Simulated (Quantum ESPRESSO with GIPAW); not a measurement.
# Why O(4) and O(1) differ in the NMR of LiH₂PO₄

LiH₂PO₄ (space group Pna2₁, No. 33). The magnetic shielding tensors come from a GIPAW calculation (PBEsol, Quantum ESPRESSO), after atoms and cell had been relaxed with PBEsol-D3(BJ). The method adds up four parts: the currents of the core electrons, of the valence electrons as smooth waves, and two corrections for what these waves miss close to the nucleus, one diamagnetic and one paramagnetic.

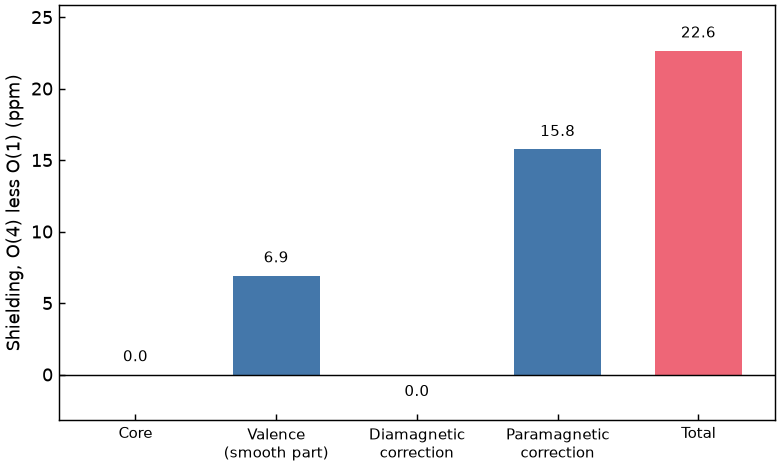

| site | neighbours | core | valence | diamagnetic corr. | paramagnetic corr. | shielding (ppm) |
| --- | --- | --- | --- | --- | --- | --- |
| O(1) | the oxygen of a hydroxyl group | 270.5 | 40.5 | 18.1 | −183.4 | 145.7 |
| O(2) | one P and one Li at 1.53 to 1.93 Å | 270.5 | 44.5 | 17.9 | −176.0 | 157.0 |
| O(3) | one P and two Li at 1.51 to 1.92 Å | 270.5 | 48.1 | 17.8 | −168.4 | 168.1 |
| O(4) | the oxygen of a hydroxyl group | 270.5 | 47.4 | 18.1 | −167.7 | 168.4 |

O(4) is shielded by 22.6 ppm more than O(1). Most of this, 15.8 ppm, comes from the paramagnetic correction. The core, though it shields strongly, is taken from the free atom and drops out of the difference. Paramagnetic currents need empty states that the field can mix in, so they answer to bonding far more than diamagnetic ones do.

Measured cost of this study's runs, whether or not they are used above (PBEsol, LiPH2O4, 32 atoms, k-mesh 3×2×2, cutoff 55 Ry), all on 4 MPI ranks of Arm Neoverse V2, shared host:

| program | run | wall time |
| --- | --- | --- |
| Quantum ESPRESSO's pw.x | SCF | 2.1 min |
| Quantum ESPRESSO's gipaw.x | NMR shieldings | 13 min |

Each time is that of one step. Some steps read the files of earlier runs, which need not all be listed here.

[This study's Quantum ESPRESSO runs used a patched development version (8.0dev).]
